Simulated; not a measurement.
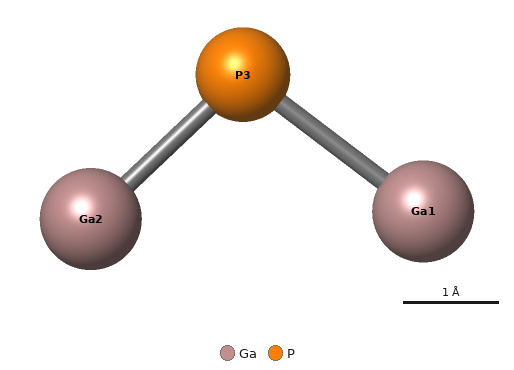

*The input geometry (ball-and-stick view, seen on its broad side; atoms are numbered from 1 in the order of the input). Sticks mark near contacts.*

Bond lengths as drawn: Ga–P 2.21 to 2.38 Å.

## Ga$_{2}$P: molecular dynamics

- system: Ga$_{2}$P, multiplicity 2
- method: UKS r2SCAN-d3bj/6-31G*

The geometry comes from this level: B3LYP-D4/def2-TZVP. Figures and captions count atoms from 1; the log counts them from 0 in places.

Input:
```yaml
crystal:
  periodic: [false, false, false]
  atoms:
    - {symbol: Ga, position_ang: [0.516574, -1.207039, -1.312057]}
    - {symbol: Ga, position_ang: [-0.243757, 0.350544, 1.731989]}
    - {symbol: P, position_ang: [-0.272807, 0.856495, -0.419932]}
basis:
  gaussian: {orbitals: "6-31G*"}
magnetization: {spin_polarized: true, initial_magnetization: 1}
hamiltonian: {xc: {name: r2SCAN}, dispersion: d3bj}
md: {timestep: 2 fs, n_steps: 15, ensemble: nvt_langevin, temperature: 1500, initial_velocities: maxwell_boltzmann, friction: 0.01, seed: 123}
scf: {omitted_lower_state_checks: [starts]}
```

Machine: 4 threads of Arm Neoverse V1, 95 GiB of memory available, shared host.

Launched with:
```bash
dft run in.yaml --threads 4 --pin off --events-out ev --progress --plain --max-ram 3916MiB
```

What the program printed:
```
Warning: the engine holds no damping parameters fitted to this dispersion correction and functional, so the run takes those fitted to r2scan beside the three-body term, which d3bj leaves out (hamiltonian.dispersion, under Limitations)
Functional definition: r2SCAN
  name "r2SCAN"
  cite "Furness, Kaplan, Ning, Perdew & Sun, J. Phys. Chem. Lett. 11, 8208 (2020) doi:10.1021/acs.jpclett.0c02405"
  cite "Furness, Kaplan, Ning, Perdew & Sun, J. Phys. Chem. Lett. 11, 9248 (2020) doi:10.1021/acs.jpclett.0c03077"
  parent r2scan
  parameter k0 = 0.174
  parameter k1 = 0.065
  parameter a1 = 4.9479
  exchange = r2scan_x(k0 = k0, k1 = k1, a1 = a1)
  correlation = r2scan_c
these checks for a lower state are left out or cut short: starts
982 factors; their error is unknown
mean field evaluation 1: about -114023.5769 eV, gradient 2.6e1 eV
mean field evaluation 2: about -113988.7220 eV, gradient 6.4e1 eV
mean field evaluation 4: about -114026.8759 eV, gradient 9.4e0 eV
mean field evaluation 8: about -114027.6277 eV, gradient 1.4e-1 eV
mean field evaluation 16: about -114027.6040 eV, gradient 2.5e-3 eV
mean field evaluation 32: about -114027.6040 eV, gradient 7.7e-6 eV
mean field -114027.60401718 eV, -4190.4371569454 hartree, gradient 7.7e-6 eV, S^2 0.766408; 0 other end points of the search recorded, 0 dependent functions left out
the calculation of the forces begins
reference -114027.60403669 eV, -4190.4371576625 hartree; 39, 38 occupied and 50, 51 virtual orbitals, 982 factors
md step     0: t =     0.00 fs  T =  1000.0 K  F+E_penalty+E_count = -114027.63600227 eV  E_kin = 0.387780 eV  (52 SCF iters)
these checks for a lower state are left out or cut short: starts, cluster_reference, orbital_swaps, neighbouring_geometries, increment
982 factors; their error is unknown
mean field -114027.60915141 eV, -4190.4373456247 hartree, gradient 2.3e-5 eV, S^2 0.766463; 0 other end points of the search recorded, 0 dependent functions left out
[... from here on the field's lines of each further geometry are left out, up to the last ...]
md step     1: t =     2.00 fs  T =   983.5 K  F+E_penalty+E_count = -114027.64113273 eV  E_kin = 0.381388 eV  (53 SCF iters)
md step     2: t =     4.00 fs  T =   856.6 K  F+E_penalty+E_count = -114027.64266573 eV  E_kin = 0.332182 eV  (52 SCF iters)
md step     3: t =     6.00 fs  T =   890.6 K  F+E_penalty+E_count = -114027.64052810 eV  E_kin = 0.345365 eV  (53 SCF iters)
md step     4: t =     8.00 fs  T =   906.4 K  F+E_penalty+E_count = -114027.63359775 eV  E_kin = 0.351502 eV  (52 SCF iters)
md step     5: t =    10.00 fs  T =   866.2 K  F+E_penalty+E_count = -114027.62315732 eV  E_kin = 0.335889 eV  (54 SCF iters)
md step     6: t =    12.00 fs  T =   885.7 K  F+E_penalty+E_count = -114027.61057095 eV  E_kin = 0.343464 eV  (53 SCF iters)
md step     7: t =    14.00 fs  T =  1059.3 K  F+E_penalty+E_count = -114027.59558897 eV  E_kin = 0.410760 eV  (53 SCF iters)
md step     8: t =    16.00 fs  T =  1041.4 K  F+E_penalty+E_count = -114027.57745195 eV  E_kin = 0.403840 eV  (51 SCF iters)
md step     9: t =    18.00 fs  T =  1285.4 K  F+E_penalty+E_count = -114027.55500438 eV  E_kin = 0.498444 eV  (51 SCF iters)
md step    10: t =    20.00 fs  T =   988.3 K  F+E_penalty+E_count = -114027.53230809 eV  E_kin = 0.383255 eV  (50 SCF iters)
md step    11: t =    22.00 fs  T =   921.1 K  F+E_penalty+E_count = -114027.51203549 eV  E_kin = 0.357177 eV  (50 SCF iters)
md step    12: t =    24.00 fs  T =  1012.8 K  F+E_penalty+E_count = -114027.49299896 eV  E_kin = 0.392727 eV  (48 SCF iters)
md step    13: t =    26.00 fs  T =   842.7 K  F+E_penalty+E_count = -114027.48068328 eV  E_kin = 0.326801 eV  (48 SCF iters)
md step    14: t =    28.00 fs  T =  1120.6 K  F+E_penalty+E_count = -114027.47809111 eV  E_kin = 0.434540 eV  (50 SCF iters)
the calculation of the forces begins
reference -114027.44806085 eV, -4190.4314256561 hartree; 39, 38 occupied and 50, 51 virtual orbitals, 982 factors
these checks for a lower state are left out or cut short: starts
982 factors; their error is unknown
mean field -114027.44804150 eV, -4190.4314249449 hartree, gradient 2.8e-5 eV, S^2 0.775820; 0 other end points of the search recorded, 0 dependent functions left out
the calculation of the forces begins
reference -114027.44806085 eV, -4190.4314256561 hartree; 39, 38 occupied and 50, 51 virtual orbitals, 982 factors
md step    15: t =    30.00 fs  T =   964.3 K  F+E_penalty+E_count = -114027.47998391 eV  E_kin = 0.373917 eV  (24 SCF iters)
```

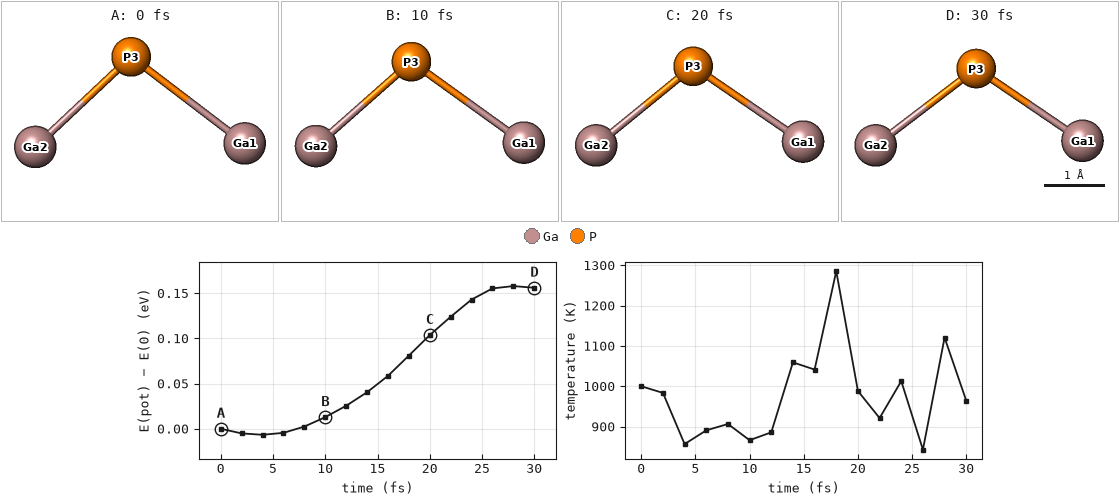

*Frames of the molecular dynamics (ball-and-stick, seen on its broad side) above the curves, on which the letters mark them.*

The trajectory kept here has 16 frames over 30 fs. The temperature starts at 1000 K, ranges from 843 to 1285 K and averages 1022 K over the second half. The potential energy ends 0.156 eV above its first value. After an unweighted best fit of the last frame on the first, the root-mean-square displacement is 0.12 Å.

```
Total energy: -114027.48000327 eV, -4190.4325995181 hartree
Atom 0 at     0.587699    -1.197800    -1.190288 Å, force     0.454287    -1.259566    -0.503241 eV/Å
Atom 1 at    -0.302704     0.511161     1.684336 Å, force    -0.149105    -0.133993     1.525614 eV/Å
Atom 2 at    -0.093119     0.685136    -0.424386 Å, force    -0.305182     1.393559    -1.022373 eV/Å
Dipole moment:     0.063058    -0.287573     0.210330 e Å
Checks for a lower state left out: starts
```

Trajectory as extended XYZ (Å, eV, eV/Å), 16 frames, from step=0 to step=15:
```
3
Properties=species:S:1:pos:R:3:forces:R:3 step=0 time_fs=0.0 energy=-114027.63600 temperature=1000.0
Ga    0.5166   -1.2070   -1.3121   -0.0653   0.1650   0.1019
Ga   -0.2438    0.3505    1.7320    0.0058   0.0503  -0.3384
P    -0.2728    0.8565   -0.4199    0.0595  -0.2153   0.2365
3
Properties=species:S:1:pos:R:3:forces:R:3 step=1 time_fs=2.0 energy=-114027.64113 temperature=983.5
Ga    0.5180   -1.2099   -1.3064   -0.0402   0.1007   0.0745
Ga   -0.2513    0.3592    1.7265    0.0098   0.0090  -0.1702
P    -0.2551    0.8445   -0.4154    0.0304  -0.1097   0.0957
3
Properties=species:S:1:pos:R:3:forces:R:3 step=2 time_fs=4.0 energy=-114027.64267 temperature=856.6
Ga    0.5184   -1.2126   -1.2986   -0.0146   0.0327   0.0447
Ga   -0.2567    0.3663    1.7230    0.0097  -0.0308   0.0072
P    -0.2364    0.8334   -0.4085    0.0049  -0.0019  -0.0519
3
Properties=species:S:1:pos:R:3:forces:R:3 step=3 time_fs=6.0 energy=-114027.64053 temperature=890.6
Ga    0.5186   -1.2149   -1.2892    0.0125  -0.0417   0.0110
Ga   -0.2605    0.3726    1.7196    0.0052  -0.0700   0.1982
P    -0.2193    0.8222   -0.4009   -0.0178   0.1118  -0.2091
3
Properties=species:S:1:pos:R:3:forces:R:3 step=4 time_fs=8.0 energy=-114027.63360 temperature=906.4
Ga    0.5184   -1.2172   -1.2799    0.0426  -0.1269  -0.0281
Ga   -0.2636    0.3797    1.7146   -0.0039  -0.1126   0.4224
P    -0.2029    0.8102   -0.3933   -0.0387   0.2395  -0.3943
3
Properties=species:S:1:pos:R:3:forces:R:3 step=5 time_fs=10.0 energy=-114027.62316 temperature=866.2
Ga    0.5209   -1.2190   -1.2712    0.0739  -0.2171  -0.0694
Ga   -0.2660    0.3879    1.7096   -0.0156  -0.1468   0.6280
P    -0.1883    0.7966   -0.3891   -0.0582   0.3639  -0.5586
3
Properties=species:S:1:pos:R:3:forces:R:3 step=6 time_fs=12.0 energy=-114027.61057 temperature=885.7
Ga    0.5258   -1.2199   -1.2632    0.1063  -0.3102  -0.1120
Ga   -0.2681    0.3977    1.7039   -0.0288  -0.1715   0.8090
P    -0.1757    0.7830   -0.3886   -0.0774   0.4816  -0.6970
3
Properties=species:S:1:pos:R:3:forces:R:3 step=7 time_fs=14.0 energy=-114027.59559 temperature=1059.3
Ga    0.5311   -1.2201   -1.2571    0.1402  -0.4094  -0.1567
Ga   -0.2703    0.4089    1.6969   -0.0449  -0.1900   0.9798
P    -0.1616    0.7701   -0.3906   -0.0954   0.5993  -0.8230
3
Properties=species:S:1:pos:R:3:forces:R:3 step=8 time_fs=16.0 energy=-114027.57745 temperature=1041.4
Ga    0.5372   -1.2193   -1.2514    0.1785  -0.5197  -0.2061
Ga   -0.2726    0.4218    1.6912   -0.0624  -0.2027   1.1482
P    -0.1490    0.7554   -0.3926   -0.1160   0.7224  -0.9420
3
Properties=species:S:1:pos:R:3:forces:R:3 step=9 time_fs=18.0 energy=-114027.55500 temperature=1285.4
Ga    0.5433   -1.2180   -1.2423    0.2228  -0.6452  -0.2621
Ga   -0.2762    0.4355    1.6881   -0.0825  -0.2109   1.3268
P    -0.1387    0.7395   -0.3921   -0.1402   0.8560  -1.0646
3
Properties=species:S:1:pos:R:3:forces:R:3 step=10 time_fs=20.0 energy=-114027.53231 temperature=988.3
Ga    0.5494   -1.2161   -1.2315    0.2678  -0.7727  -0.3185
Ga   -0.2810    0.4484    1.6851   -0.1046  -0.2123   1.4792
P    -0.1281    0.7265   -0.3925   -0.1632   0.9850  -1.1607
3
Properties=species:S:1:pos:R:3:forces:R:3 step=11 time_fs=22.0 energy=-114027.51204 temperature=921.1
Ga    0.5563   -1.2126   -1.2226    0.3111  -0.8932  -0.3706
Ga   -0.2845    0.4606    1.6818   -0.1235  -0.2071   1.5895
P    -0.1185    0.7161   -0.3954   -0.1875   1.1003  -1.2189
3
Properties=species:S:1:pos:R:3:forces:R:3 step=12 time_fs=24.0 energy=-114027.49300 temperature=1012.8
Ga    0.5642   -1.2089   -1.2138    0.3588  -1.0182  -0.4229
Ga   -0.2863    0.4731    1.6785   -0.1368  -0.1946   1.6675
P    -0.1124    0.7050   -0.4011   -0.2220   1.2128  -1.2446
3
Properties=species:S:1:pos:R:3:forces:R:3 step=13 time_fs=26.0 energy=-114027.48068 temperature=842.7
Ga    0.5727   -1.2050   -1.2049    0.4025  -1.1273  -0.4653
Ga   -0.2888    0.4848    1.6767   -0.1443  -0.1762   1.6809
P    -0.1074    0.6959   -0.4092   -0.2582   1.3035  -1.2157
3
Properties=species:S:1:pos:R:3:forces:R:3 step=14 time_fs=28.0 energy=-114027.47809 temperature=1120.6
Ga    0.5812   -1.2013   -1.1974    0.4319  -1.2006  -0.4888
Ga   -0.2944    0.4976    1.6792   -0.1481  -0.1549   1.6211
P    -0.1004    0.6899   -0.4167   -0.2838   1.3555  -1.1324
3
Properties=species:S:1:pos:R:3:forces:R:3 step=15 time_fs=30.0 energy=-114027.47998 temperature=964.3
Ga    0.5877   -1.1978   -1.1903    0.4543  -1.2596  -0.5032
Ga   -0.3027    0.5112    1.6843   -0.1491  -0.1340   1.5256
P    -0.0931    0.6851   -0.4244   -0.3052   1.3936  -1.0224
```

Key numbers:

| quantity | value |
| --- | --- |
| outcome | finished |
| mean temperature over the second half | 1022 K |
| trajectory | 15 steps, 30 fs |
| ensemble | nvt_langevin |
| temperature in the input | 1500 K |
| time step | 2 fs |
| potential energy (last step) | −114027.4800 eV |
| mean-field energy (last step) | −114027.4481 eV |
| dispersion energy (last step) | −0.0319 eV |
| ⟨S²⟩ (last step) | 0.776 |
| SCF solution under orbital rotations (last step) | stable |
| largest force (length of the vector) (last step) | 1.755 eV/Å |
| dipole moment (last step) | 1.74 D |
| wall time | 74 s (CPU time 4.7 min) |
| peak memory | 0.24 GiB |

Notes:

Warnings of the run: the dispersion correction has no parameters fitted for this combination and takes those fitted for r2SCAN with other terms. So short a trajectory is not equilibrated. The logged temperature at the start can lie below the typed one, since it is counted over all degrees of freedom. The temperature stays far from the 1500 K of the thermostat over the second half: the run isn't equilibrated.
